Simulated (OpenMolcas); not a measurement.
# Tb³⁺ among point charges: CASSCF levels and susceptibility

Aim: the splitting of the states of Tb³⁺ in the field of 4 point charges, its lowest levels with spin-orbit coupling and its magnetic susceptibility.

Method: state-averaged CASSCF, spin-orbit coupling by RASSI with atomic mean-field integrals. Code: OpenMolcas 26.06.

### Step 1. The atom as given

```
Species                           : Tb³⁺ (terbium, Z = 65, 62 electrons)
Basis                             : ANO-RCC-VDZP [7s6p4d2f1g], 68 functions
Scalar Hamiltonian                : DKH2, point nucleus
Inactive shells                   : 1s 2s 2p 3s 3p 3d 4s 4p 4d 5s 5p
Active space                      : 8 electrons in 7 orbitals (4f)
Some configurations of this space : 4f8
Orbitals                          : optimised for the highest spin of each parity, averaged over all roots
```

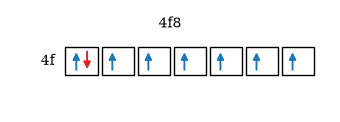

Occupation of the outer shells (arrows by Hund's rule).

The ion sits among 4 point charges of -2 e arranged as a tetrahedron (Td), 2.37 Å from the ion.

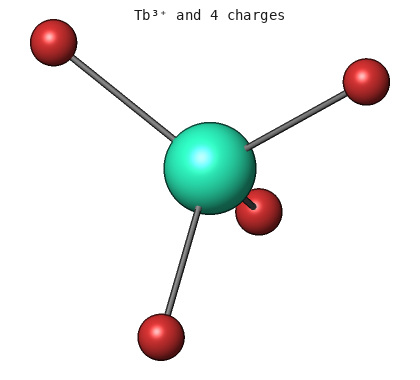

The ion and the point charges (red).

Each step is its own input file, run in one work folder so that later steps find the files of earlier ones. Labels, J, g values, rates, χT and fits are worked out afterwards by a script from the matrices that RASSI stores.

### Step 2. One- and two-electron integrals

The input, a.inp:

```
&GATEWAY
Coord
1

Tb 0.0 0.0 0.0
Basis=ANO-RCC-VDZP
Group=NoSym
NoMove
AngMom=0.0 0.0 0.0
AMFI
XField
4 Angstrom 0
1.368320 1.368320 1.368320 -2.000000
1.368320 -1.368320 -1.368320 -2.000000
-1.368320 1.368320 -1.368320 -2.000000
-1.368320 -1.368320 1.368320 -2.000000
&SEWARD
```

Run with:

```console
> OMP_NUM_THREADS=1 MOLCAS_MEM=2252 MOLCAS_PROJECT=a pymolcas a.inp > a.log
```

The program printed:

```text
Basis set label: TB.ANO-RCC...7S6P4D2F1G.

      Electronic valence basis set:
      ------------------
      Associated Effective Charge  65.000000 au
      Associated Actual Charge     65.000000 au
      Nuclear Model: Point charge

      Shell  nPrim  nBasis  Cartesian Spherical Contaminant
         s      25       7        X
         p      22       6        X
         d      15       4                 X
         f      11       2                 X
         g       4       1                 X
                  Relativistic Douglas-Kroll-Hess integrals:
                    - DKH order of Hamiltonian: 2
                    - DKH order of Properties : 0
                  Atomic mean-field integrals
```

### Step 3. CASSCF: septets, 7 roots

The input, a.inp:

```
&RASSCF
FileOrb=start.orb
Symmetry=1
Spin=7
nActEl=8 0 0
Inactive=27
Ras2=7
CIRoot=7 7 1
SDav=7
CIMx=300
Iter=120 100
PrWF=0.3
OrbListing=Nothing
MaxOrb=0
>>> COPY $Project.JobIph JOB001
```

start.orb holds the contracted functions of the basis, ordered by shell, or the orbitals of the step before.

The program printed:

```text
Wave function specifications:
      -----------------------------

      Number of closed shell electrons          54
      Number of electrons in active shells       8
      Max number of holes in RAS1 space          0
      Max nr of electrons in RAS3 space          0
      Number of inactive orbitals               27
      Number of active orbitals                  7
      Number of secondary orbitals              34
      Spin quantum number                      3.0
      State symmetry                             1
Orbital specifications:
      -----------------------

      Symmetry species                           1
                                                 a
      Frozen orbitals                            0
      Inactive orbitals                         27
      Active orbitals                            7
      RAS1 orbitals                              0
      RAS2 orbitals                              7
      RAS3 orbitals                              0
      Secondary orbitals                        34
      Deleted orbitals                           0
      Number of basis functions                 68
      Number of CSFs                             7
      Number of root(s) required                 7
      Iter CI   SX   CI       RASSCF       Energy    max ROT     max BLB   max BLB  Level Ln srch  Step   QN
          iter iter root      energy       change     param      element    value   shift minimum  type update
 Nr of preliminary CI iterations:   1
      Total energies have been shifted. Add               -11000.00 au
        1   1    8    0  -702.61233979    0.00E+00  -7.46E-02   27  42 1 -2.49E-01*  0.00   0.00    SX    NO
        2   1    9    0  -702.67143465   -5.91E-02* -6.45E-02   31  56 1 -1.96E-01*  0.34   0.00    SX    NO
        3   1    9    0  -702.70140349   -3.00E-02*  5.36E-02   16  40 1  1.56E-01*  0.00   0.00    SX    NO
        4   1    9    0  -702.70650972   -5.11E-03*  4.83E-02   33  58 1 -1.43E-01*  0.29   0.00    SX    NO
        5   1    9    0  -702.71836793   -1.19E-02*  1.94E-02   33  58 1  1.22E-01*  0.00   0.55    LS   YES
        6   1    8    0  -702.74493431   -2.66E-02*  2.28E-03   16  40 1  1.68E-02*  0.10   1.12    QN   YES
        7   1    6    0  -702.74528288   -3.49E-04* -2.97E-04   27  43 1  9.49E-04*  0.12   1.03    QN   YES
        8   1    6    0  -702.74528440   -1.53E-06* -1.61E-04   27  43 1  3.44E-04*  0.12   1.40    QN   YES
        9   1    5    0  -702.74528460   -2.00E-07* -3.76E-05   21  50 1  3.40E-05   0.12   1.03    QN   YES
       10   1    4    0  -702.74528461   -1.93E-09   1.52E-05   29  35 1  1.15E-05   0.12   0.83    QN   YES
      Convergence after 10 iterations
       11   1    4    0  -702.74528461   -2.93E-10   1.52E-05   21  50 1 -1.19E-06   0.12   0.83    QN   YES
      Natural orbitals and occupation numbers for root  1
      sym 1:   1.000000   1.000000   2.000000   1.000000   1.000000   1.000000   1.000000
      Natural orbitals and occupation numbers for root  2
      sym 1:   1.000000   1.000000   1.000000   1.000000   2.000000   1.000000   1.000000
      Natural orbitals and occupation numbers for root  3
      sym 1:   1.000000   1.000000   2.000000   1.000000   1.000000   1.000000   1.000000
::    RASSCF root number  1 Total energy: -11702.74594221
::    RASSCF root number  2 Total energy: -11702.74594221
::    RASSCF root number  3 Total energy: -11702.74594221
::    RASSCF root number  4 Total energy: -11702.74509649
::    RASSCF root number  5 Total energy: -11702.74509649
::    RASSCF root number  6 Total energy: -11702.74509649
::    RASSCF root number  7 Total energy: -11702.74387616
```

### Step 4. CASSCF: quintets, 140 roots

The input, a.inp:

```
&RASSCF
FileOrb=start.orb
Symmetry=1
Spin=5
nActEl=8 0 0
Inactive=27
Ras2=7
CIRoot=140 140 1
SDav=140
CIMx=300
Iter=120 100
PrWF=0.3
OrbListing=Nothing
MaxOrb=0
CIOnly
>>> COPY $Project.JobIph JOB002
```

The program printed:

```text
Wave function specifications:
      -----------------------------

      Number of closed shell electrons          54
      Number of electrons in active shells       8
      Max number of holes in RAS1 space          0
      Max nr of electrons in RAS3 space          0
      Number of inactive orbitals               27
      Number of active orbitals                  7
      Number of secondary orbitals              34
      Spin quantum number                      2.0
      State symmetry                             1
Orbital specifications:
      -----------------------

      Symmetry species                           1
                                                 a
      Frozen orbitals                            0
      Inactive orbitals                         27
      Active orbitals                            7
      RAS1 orbitals                              0
      RAS2 orbitals                              7
      RAS3 orbitals                              0
      Secondary orbitals                        34
      Deleted orbitals                           0
      Number of basis functions                 68
      Number of CSFs                           140
      Number of root(s) required               140
      Iter CI   SX   CI       RASSCF       Energy    max ROT     max BLB   max BLB  Level Ln srch  Step   QN
          iter iter root      energy       change     param      element    value   shift minimum  type update
 Nr of preliminary CI iterations:   1
        1   1    0    0-11702.51033578    0.00E+00   0.00E+00   29  54 1 -2.08E-02*  0.00   0.00    SX    NO
      Natural orbitals and occupation numbers for root  1
      sym 1:   1.217886   1.058975   1.182018   1.061967   1.208659   1.145757   1.124737
      Natural orbitals and occupation numbers for root  2
      sym 1:   1.060802   1.058340   1.126567   1.216846   1.207362   1.147604   1.182478
      Natural orbitals and occupation numbers for root  3
      sym 1:   1.056920   1.054359   1.201690   1.135716   1.182009   1.212719   1.156587
::    RASSCF root number  1 Total energy: -11702.62902382
::    RASSCF root number  2 Total energy: -11702.62902382
::    RASSCF root number  3 Total energy: -11702.62902382
::    RASSCF root number  4 Total energy: -11702.62894271
::    RASSCF root number  5 Total energy: -11702.62894271
::    RASSCF root number  6 Total energy: -11702.61286126
::    RASSCF root number  7 Total energy: -11702.61286126
::    RASSCF root number  8 Total energy: -11702.61286126
::    RASSCF root number  9 Total energy: -11702.61279088
::    RASSCF root number 10 Total energy: -11702.61279088
::    RASSCF root number 11 Total energy: -11702.61253706
::    RASSCF root number 12 Total energy: -11702.61253706
::    RASSCF root number 13 Total energy: -11702.61253706
::    RASSCF root number 14 Total energy: -11702.61229093
::    RASSCF root number 15 Total energy: -11702.61229093
::    RASSCF root number 16 Total energy: -11702.61229093
::    RASSCF root number 17 Total energy: -11702.61151061
::    RASSCF root number 18 Total energy: -11702.61151061
::    RASSCF root number 19 Total energy: -11702.61148779
::    RASSCF root number 20 Total energy: -11702.61148779
::    RASSCF root number 21 Total energy: -11702.61148779
::    RASSCF root number 22 Total energy: -11702.61144807
::    RASSCF root number 23 Total energy: -11702.60645995
::    RASSCF root number 24 Total energy: -11702.60627000
::    RASSCF root number 25 Total energy: -11702.60627000
::    RASSCF root number 26 Total energy: -11702.60627000
::    RASSCF root number 27 Total energy: -11702.60612871
::    RASSCF root number 28 Total energy: -11702.60612871
::    RASSCF root number 29 Total energy: -11702.60583230
::    RASSCF root number 30 Total energy: -11702.60583230
```

CIOnly: the orbitals of an earlier block are kept, and only the CI is solved.

### Step 5. CASSCF: triplets, 162 roots

The input, a.inp:

```
&RASSCF
FileOrb=start.orb
Symmetry=1
Spin=3
nActEl=8 0 0
Inactive=27
Ras2=7
CIRoot=162 162 1
SDav=588
CIMx=300
Iter=120 100
PrWF=0.3
OrbListing=Nothing
MaxOrb=0
CIOnly
>>> COPY $Project.JobIph JOB003
```

The program printed:

```text
Wave function specifications:
      -----------------------------

      Number of closed shell electrons          54
      Number of electrons in active shells       8
      Max number of holes in RAS1 space          0
      Max nr of electrons in RAS3 space          0
      Number of inactive orbitals               27
      Number of active orbitals                  7
      Number of secondary orbitals              34
      Spin quantum number                      1.0
      State symmetry                             1
Orbital specifications:
      -----------------------

      Symmetry species                           1
                                                 a
      Frozen orbitals                            0
      Inactive orbitals                         27
      Active orbitals                            7
      RAS1 orbitals                              0
      RAS2 orbitals                              7
      RAS3 orbitals                              0
      Secondary orbitals                        34
      Deleted orbitals                           0
      Number of basis functions                 68
      Number of CSFs                           588
      Number of root(s) required               162
      Iter CI   SX   CI       RASSCF       Energy    max ROT     max BLB   max BLB  Level Ln srch  Step   QN
          iter iter root      energy       change     param      element    value   shift minimum  type update
 Nr of preliminary CI iterations:   1
        1   1    0    0-11702.50244760    0.00E+00   0.00E+00   29  54 1 -2.18E-02*  0.00   0.00    SX    NO
      Natural orbitals and occupation numbers for root  1
      sym 1:   1.149085   1.125643   1.137778   1.147970   1.137822   1.148411   1.153290
      Natural orbitals and occupation numbers for root  2
      sym 1:   1.150594   1.125293   1.145801   1.139913   1.152323   1.139424   1.146653
      Natural orbitals and occupation numbers for root  3
      sym 1:   1.139491   1.125280   1.152274   1.146606   1.145720   1.150585   1.140045
::    RASSCF root number  1 Total energy: -11702.53075642
::    RASSCF root number  2 Total energy: -11702.53075642
::    RASSCF root number  3 Total energy: -11702.53075642
::    RASSCF root number  4 Total energy: -11702.52502041
::    RASSCF root number  5 Total energy: -11702.52502041
::    RASSCF root number  6 Total energy: -11702.52502041
::    RASSCF root number  7 Total energy: -11702.52501693
::    RASSCF root number  8 Total energy: -11702.52501693
::    RASSCF root number  9 Total energy: -11702.52501693
::    RASSCF root number 10 Total energy: -11702.52498556
::    RASSCF root number 11 Total energy: -11702.52498556
::    RASSCF root number 12 Total energy: -11702.52498395
::    RASSCF root number 13 Total energy: -11702.52498395
::    RASSCF root number 14 Total energy: -11702.52498395
::    RASSCF root number 15 Total energy: -11702.52497719
::    RASSCF root number 16 Total energy: -11702.52497719
::    RASSCF root number 17 Total energy: -11702.52497719
::    RASSCF root number 18 Total energy: -11702.52495457
::    RASSCF root number 19 Total energy: -11702.52495034
::    RASSCF root number 20 Total energy: -11702.52495034
::    RASSCF root number 21 Total energy: -11702.52495034
::    RASSCF root number 22 Total energy: -11702.52494759
::    RASSCF root number 23 Total energy: -11702.52494759
::    RASSCF root number 24 Total energy: -11702.52493487
::    RASSCF root number 25 Total energy: -11702.52493487
::    RASSCF root number 26 Total energy: -11702.52493487
::    RASSCF root number 27 Total energy: -11702.52067766
::    RASSCF root number 28 Total energy: -11702.52064758
::    RASSCF root number 29 Total energy: -11702.52064758
::    RASSCF root number 30 Total energy: -11702.52064758
```

CIOnly: the orbitals of an earlier block are kept, and only the CI is solved.

(Part 1 of 2 ends here.)

Timing: the OpenMolcas run behind this took 68 s (wall time) on one thread of Arm Neoverse V1. The host was shared with other jobs, which can slow a run.
